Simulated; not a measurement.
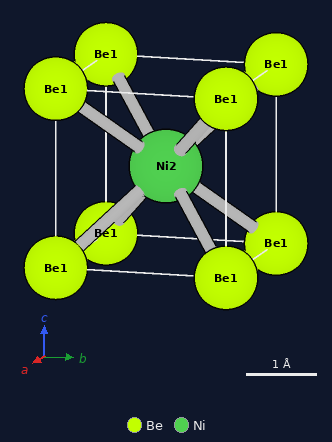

**Figure 1.** The structure (ball-and-stick view of the cell of the calculation, seen slightly off an axis; atoms are numbered from 1 in the order of the input).

**Single-point calculation, with input and output: BeNi**

The run: single-point calculation of BeNi (2 atoms in the cell). Method and program: DFT, PBE, PAW with the program's default frozen-core files, scalar-relativistic, spin-polarised.

The structure derives from a Materials Project entry. It belongs to a series of runs on one base structure; here: stretched by +2 % along [0.0, 0.0, 1.0] at fixed volume; collinear moments without spin-orbit coupling, PAW files. Figures and captions count atoms from 1; the log counts them from 0 in places.

Input file:
```yaml
crystal:
  lattice:
    - [2.5615112878, 0.0, 0.0]
    - [0.0, 2.5615112878, 0.0]
    - [0.0, 0.0, 2.6387395818]
  atoms:
    - { symbol: Be, position: [0.0, 0.0, 0.0] }
    - { symbol: Ni, position: [0.5, 0.5, 0.5], spin: 1.5 }
magnetization:
  spin_polarized: true
kpoints:
  mp_grid: { grid: [10, 10, 9] }
scf:
  occupations: { method: fermi_dirac, width: 0.1 }
  lower_state_search: "off"
hamiltonian:
  xc: pbe
  pseudopotentials: { kind: paw }
output:
  forces: true
  stress: true
  eigenvalues: true
```

Machine: 4 threads of Arm Neoverse V1, 24 GiB of memory available, shared host.

Launch command:
```bash
dft run input.yaml --threads 4 --pin off --max-ram 8192MiB --backend cpu --events-out ev --progress --plain --runs-dir out
```

What the program printed:
```
Engine: dft, aarch64-unknown-linux-gnu
Pseudopotentials: kind: paw
Pseudopotential: Be, paw, valence charge 2, recommended cutoff 420 eV (normal), Be.paw
Pseudopotential: Ni, paw, valence charge 18, recommended cutoff 420 eV (normal), Ni.paw
Functional definition: PBE
  parameter kappa = 0.804
  parameter beta = 0.06672455060314922
  exchange = pbe_x(kappa = kappa, mu = beta*pi^2/3)
  correlation = pbe_c(beta = beta)
Crystal: 2 atoms, lattice volume = 17.314 Å³
Basis set: ecut = 420 eV, 341 PW (Γ), exchange–correlation on 36×36×36 points (8 copies of the dense FFT grid, shifted against one another)
Bands: 15, of which v1, the nominal top of the filled ones, is band 10 counted from 1 (9 counted from 0)
Symmetry: 16 space group operations
Space group: P4/mmm (ITA 123), of the structure as read, at distance tolerance 2.6e-5 Å
Magnetic group: BNS 123.339 (UNI 999), of the structure as read, at distance tolerance 2.6e-5 Å
k-points: 105 of 900
Non-local potential: Be, projectors of the file, l = 0: 2, l = 1: 2, l = 2: 1
Non-local potential: Ni, projectors of the file, l = 0: 3, l = 1: 2, l = 2: 3, l = 3: 1
PAW form: soft (Blöchl's): semilocal exchange-correlation on the pseudo side does not see the compensation charge
PAW one-centre angular grid: Be, 110 points (default); XC on 64 Gauss nodes
PAW one-centre angular grid: Ni, 590 points (default); XC on 64 Gauss nodes
Initial density: superposition of atomic densities (chi_scale 0.1, normalization cell)
Starting moments: Σ|m| = 1.5 μB on 1 of 2 sites
Initial wavefunctions: pseudopotential atomic-orbital guess
Functional: x = pbe(κ = 0.804, μ = 0.2195149727645171), c = pbe(β = 0.06672455060314922)
iter 1 solved again at ethr=1.53e-4 eV; its pass at ethr=3.10e-3 eV (dr2=3.06e-2 eV) is discarded
SCF iter   1: F=—  HF=-5933.111738 eV  |F-HF|=—  |Δ(HF+E_count)|=         —  Δρ=1.11e-1 (↑1.11e-1 ↓1.02e-1)  dr2=3.15e-2  dr2_m=1.79e0  M=0.358 μB ∫|m|=0.529 μB  β_m=0.30  ethr=1.53e-4  ⟨swp⟩=1.0  Hψ=20225  notcnv=0
preconditioner: auto → none  [metal: Δε(μ)=0.026 eV  Ē_g=12.256 eV  σ=0.100 eV  W_gap=0.06  n_scr=6 (ndim 8)  ℏωp=30.9 eV  f_vac=0.000  D(μ)=0.63/eV (n_scr^D=6)  sad-step TF]
SCF iter   2: F=—  HF=-5933.225531 eV  |F-HF|=—  |Δ(HF+E_count)|=   1.14e-1  Δρ=9.37e-2 (↑7.73e-2 ↓9.37e-2)  dr2=2.92e-2  dr2_m=1.15e0  M=0.289 μB ∫|m|=0.441 μB  β_m=0.30  ethr=1.53e-4  ⟨swp⟩=2.3  Hψ=4899  notcnv=0
SCF iter   3: F=—  HF=-5933.300250 eV  |F-HF|=—  |Δ(HF+E_count)|=   7.47e-2  Δρ=7.04e-2 (↑6.28e-2 ↓7.04e-2)  dr2=7.95e-3  dr2_m=6.99e-1  M=0.250 μB ∫|m|=0.384 μB  β_m=0.30  ethr=1.46e-4  ⟨swp⟩=2.1  Hψ=4748  notcnv=0
SCF iter   4: F=—  HF=-5933.344439 eV  |F-HF|=—  |Δ(HF+E_count)|=   4.42e-2  Δρ=5.24e-2 (↑5.24e-2 ↓5.20e-2)  dr2=3.30e-5  dr2_m=4.33e-1  M=0.219 μB ∫|m|=0.335 μB  β_m=0.30  ethr=3.97e-5  ⟨swp⟩=2.2  Hψ=6175  notcnv=0  defer=14
SCF iter   5: F=—  HF=-5933.371825 eV  |F-HF|=—  |Δ(HF+E_count)|=   2.74e-2  Δρ=4.32e-2 (↑3.98e-2 ↓4.32e-2)  dr2=1.49e-3  dr2_m=2.73e-1  M=0.193 μB ∫|m|=0.291 μB  β_m=0.30  ethr=1.65e-7  ⟨swp⟩=2.7  Hψ=5956  notcnv=0  defer=14
SCF iter   6: F=—  HF=-5933.388457 eV  |F-HF|=—  |Δ(HF+E_count)|=   1.66e-2  Δρ=3.35e-2 (↑3.29e-2 ↓3.35e-2)  dr2=4.99e-5  dr2_m=1.74e-1  M=0.171 μB ∫|m|=0.256 μB  β_m=0.30  ethr=1.65e-7  ⟨swp⟩=2.1  Hψ=5373  notcnv=0  defer=14
SCF iter   7: F=—  HF=-5933.398936 eV  |F-HF|=—  |Δ(HF+E_count)|=   1.05e-2  Δρ=2.69e-2 (↑2.69e-2 ↓2.66e-2)  dr2=9.60e-6  dr2_m=1.14e-1  M=0.152 μB ∫|m|=0.225 μB  β_m=0.30  ethr=1.65e-7  ⟨swp⟩=2.0  Hψ=5369  notcnv=0  defer=14
SCF iter   8: F=—  HF=-5933.405724 eV  |F-HF|=—  |Δ(HF+E_count)|=   6.79e-3  Δρ=2.20e-2 (↑2.20e-2 ↓2.17e-2)  dr2=1.51e-5  dr2_m=7.58e-2  M=0.136 μB ∫|m|=0.198 μB  β_m=0.30  ethr=4.80e-8  ⟨swp⟩=2.2  Hψ=5450  notcnv=0  defer=14
Mixer restart at iter 8: flushing history
spin-set hold released at iteration 8 (site moments contracting): the magnetisation degrees of freedom join the quasi-Newton model from the next iteration; the mixer history was flushed
SCF iter   9: F=—  HF=-5933.410258 eV  |F-HF|=—  |Δ(HF+E_count)|=   4.53e-3  Δρ=1.81e-2 (↑1.79e-2 ↓1.81e-2)  dr2=9.06e-6  dr2_m=5.16e-2  M=0.121 μB ∫|m|=0.174 μB  β_m=0.46  ethr=4.80e-8  ⟨swp⟩=2.1  Hψ=5410  notcnv=0  defer=14
SCF iter  10: F=—  HF=-5933.420561 eV  |F-HF|=—  |Δ(HF+E_count)|=   1.03e-2  Δρ=1.01e-2 (↑1.01e-2 ↓3.23e-3)  dr2=5.60e-3  dr2_m=6.96e-3  M=0.063 μB ∫|m|=0.086 μB  β_m=0.44  ethr=4.53e-8  ⟨swp⟩=2.7  Hψ=7028  notcnv=0  defer=17
SCF iter  11: F=—  HF=-5933.421331 eV  |F-HF|=—  |Δ(HF+E_count)|=   7.70e-4  Δρ=2.76e-3 (↑1.54e-3 ↓2.76e-3)  dr2=2.29e-4  dr2_m=7.08e-4  M=0.033 μB ∫|m|=0.045 μB  β_m=0.72  ethr=4.53e-8  ⟨swp⟩=2.7  Hψ=7373  notcnv=0  defer=20
SCF iter  12: F=—  HF=-5933.421937 eV  |F-HF|=—  |Δ(HF+E_count)|=   6.07e-4  Δρ=1.42e-3 (↑9.78e-4 ↓1.42e-3)  dr2=3.11e-5  dr2_m=2.24e-4  M=0.019 μB ∫|m|=0.025 μB  β_m=0.86  ethr=4.53e-8  ⟨swp⟩=2.2  Hψ=5583  notcnv=0  defer=20
SCF iter  13: F=—  HF=-5933.422204 eV  |F-HF|=—  |Δ(HF+E_count)|=   2.67e-4  Δρ=1.45e-4 (↑1.45e-4 ↓1.15e-4)  dr2=1.14e-6  dr2_m=2.28e-6  M=0.002 μB ∫|m|=0.002 μB  β_m=0.93  ethr=4.53e-8  ⟨swp⟩=2.3  Hψ=5406  notcnv=0  defer=20
SCF iter  14: F=—  HF=-5933.422207 eV  |F-HF|=—  |Δ(HF+E_count)|=   3.03e-6  Δρ=4.25e-5 (↑4.25e-5 ↓2.23e-5)  dr2=4.58e-8  dr2_m=1.49e-7  M=-0.000 μB ∫|m|=0.000 μB  β_m=0.96  ethr=5.00e-10  ⟨swp⟩=4.6  Hψ=14632  notcnv=0
iter 15 did not close the SCF: its close was put off for a magnetic moment that had not settled (scf_convergence_deferred on its scf_iter line)
SCF iter  15: F=-5933.422207 eV  HF=-5933.422207 eV  |F-HF|=7.55e-9  |Δ(HF+E_count)|=   8.05e-8  Δρ=1.12e-5 (↑9.51e-6 ↓1.12e-5)  dr2=1.09e-8  dr2_m=6.61e-9  M=-0.000 μB ∫|m|=0.000 μB  β_m=0.86  ethr=2.29e-10  ⟨swp⟩=4.4  Hψ=11201  notcnv=0
iter 16 did not close the SCF: its close was put off for a magnetic moment that had not settled (scf_convergence_deferred on its scf_iter line)
SCF iter  16: F=-5933.422207 eV  HF=-5933.422207 eV  |F-HF|=8.37e-11  |Δ(HF+E_count)|=   2.33e-9  Δρ=1.93e-6 (↑1.93e-6 ↓1.10e-6)  dr2=1.24e-10  dr2_m=3.46e-10  M=-0.000 μB ∫|m|=0.000 μB  β_m=0.93  ethr=5.47e-11  ⟨swp⟩=1.8  Hψ=9582  notcnv=0
SCF iter  17: F=-5933.422207 eV  HF=-5933.422207 eV  |F-HF|=4.55e-12  |Δ(HF+E_count)|=  3.19e-10  Δρ=2.90e-7 (↑1.24e-7 ↓2.90e-7)  dr2=5.69e-12  dr2_m=5.07e-12  M=0.000 μB ∫|m|=0.000 μB  ethr=1.00e-12  ⟨swp⟩=1.1  Hψ=8217  notcnv=0
WARN: the starting moments were not kept: the SCF closed with an absolute magnetisation of 2.4e-6 μB, where they sum to 1.5 μB in size (1 site). That is at most 0.1 of that sum. Measured as dr2_m measures the in/out step, that magnetisation stands 8.0e-12 eV from none, at or under the dr2_threshold of 1.0e-7 eV: it is no larger than a step whose dr2_m would equal this threshold. The system may hold no moment; this SCF shows only that its start led to no more than that. To try another start: raise the starting moments (crystal.atoms[].spin, magnetization.per_species, magnetization.initial_magnetization, or on a non-collinear deck that types none of these the spinor_matrix: blocks that start its atoms; where the total moment is fixed, keep their sum and leave initial_magnetization as it is; typed ones take the place of any that the run laid by itself, positive ones on a crystal's lanthanoids without a Hubbard term where scf.initial_density.shell_occupations: [] is typed) or, if the notice of its spin-set hold's release reads "site moments contracting" or "site moments show no strong build", lengthen the hold (scf.mixing.spin_hold: { on: { confirm: 4 } }). Each may lead to a state that holds a moment. A second SCF, from the converged charge density, with the starting moments and any scf.initial_density.shell_occupations laid on it anew, would have followed, and was not run: the deck does not ask for one (magnetization.retry_lost_moments is false, the default). To let it run, set magnetization.retry_lost_moments: true and run the deck again, where that key's refused combinations let it; where memory then withholds it, that run's warning says so.
SCF 1 converged in 17 iterations: F = -5933.422207 eV  dr2 = 5.69e-12
  greatest PAW one-centre occupation: 1.000 electrons in one spin orbital (limit 2), on the Ni atom at site 1 (counted from 0), in its partial waves of l = 1
```

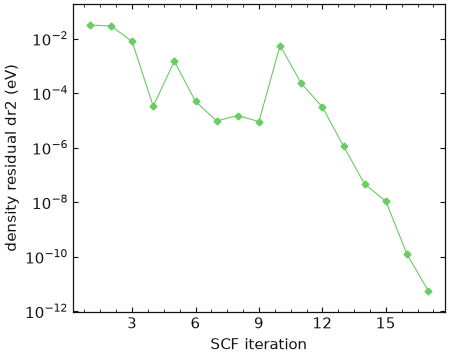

**Figure 2.** Convergence of the self-consistent field: density residual dr2 against the SCF iteration. The residual falls unevenly and jumps up by a factor of two or more 2 times on the way down.

```
SCF converged after 17 iterations
Magnetization: 0.0000 μB (10.0000 up, 10.0000 down)
Absolute magnetization: 0.0000 μB (∫|ρ↑−ρ↓|, with the PAW one-centre terms)
Spin contamination: 0.0000 ħ² per cell (⟨S²⟩ above its minimum at these occupations)
Per-site moments (μB) at R_I (Å): [(-3.9145162231282815e-7, 0.924350437365535), (1.5257563512432666e-6, 0.924350437365535)]
Free energy (F): -5933.422207 eV
Harris-Foulkes:  -5933.422207 eV  (|F-HF|=4.55e-12)
Internal energy: -5933.394581 eV  (E = F + TS)
E sigma→0 (E₀):  -5933.408394 eV
Entropy (-TS):   -0.027626 eV (-13.813 meV/atom)
Fermi energy:    15.283297 eV
--- Per-component energies (eV) ---
  E_band       = -323.526618
  E_kinetic    = 306.273151
  E_local      = -4056.251049  (includes V_loc(G=0)·N_el)
  E_nonlocal   = 638.609654
  E_hartree    = 1723.094323
  E_xc         = -106.068792
  E_vxc        = -132.164814  (∫ρ·V_xc dr)
  E_paw        = -1688.947960  (= ΣΔE_a)
  E_vpaw       = -526.182632  (= ΣTr[D̂ρ^β])
  E_aug_tail   = 0.000612  (compensation charges beyond the density's cutoff)
  E_ewald      = -2750.104520
  E_smearing   = -0.027626  (= −TS)
  E_closure    = -0.000000  (closes the sum)
  Σ components = -5933.422207   (vs F -5933.422207, Δ=0.00e0)
--- Forces (eV/Å), atoms counted from 1 ---
  atom   1  Be    -0.00000000     0.00000000     0.00000000
  atom   2  Ni     0.00000000    -0.00000000    -0.00000000
  max |Σ_I F_I| component: 8.06e-29 eV/Å
--- Stress (GPa, compression-positive) ---
        6.276125      -0.000000      -0.000000
       -0.000000       6.276125      -0.000000
       -0.000000      -0.000000       4.379348
  P = ⅓ Tr σ = 5.6439 GPa (56.439 kbar)
--- Band table (eV; the first three rows and the last of 210) ---
  k-point 0 ↑: bands = ["-88.2972", "-48.6574", "-48.6541", "-48.6541", "4.7867", "11.6450", "11.6712", "13.9593", "13.9593", "14.0406", "21.5359", "22.6325", "22.6325", "29.2474", "29.8728"]
  k-point 1 ↑: bands = ["-88.2966", "-48.6649", "-48.6535", "-48.6535", "5.0279", "11.6741", "11.6884", "13.8308", "13.8308", "14.0488", "20.2744", "23.0046", "23.0046", "29.9180", "30.7320"]
  k-point 2 ↑: bands = ["-88.2950", "-48.6838", "-48.6520", "-48.6520", "5.7294", "11.6037", "11.8001", "13.5309", "13.5309", "14.0697", "18.0231", "24.0266", "24.0266", "30.0493", "33.2735"]
  k-point 104 ↓: bands = ["-88.2768", "-48.7268", "-48.7268", "-48.7014", "10.5446", "10.6486", "10.6486", "14.4883", "14.6800", "19.9787", "19.9787", "21.0200", "21.6288", "22.4381", "22.4381"]
```

Results in brief:

| quantity | value |
| --- | --- |
| outcome | converged |
| space group (tolerance 0.01 Å) | P4/mmm (123) |
| electrons treated | 20 |
| free energy | −5933.4222 eV |
| Fermi energy | 15.283 eV |
| net moment of the cell | 0.00 μB |
| integrated absolute moment | 0.00 μB |
| pressure | 5.64 GPa |
| largest force (length of the vector) | under 0.001 eV/Å |
| wall time | 2.1 s (CPU time 7.2 s) |
| peak memory | 0.31 GiB |

Notes:

The program warns: some starting moments were not kept. The cell is under a pressure of 5.6 GPa at this level, so it is not at its equilibrium volume.
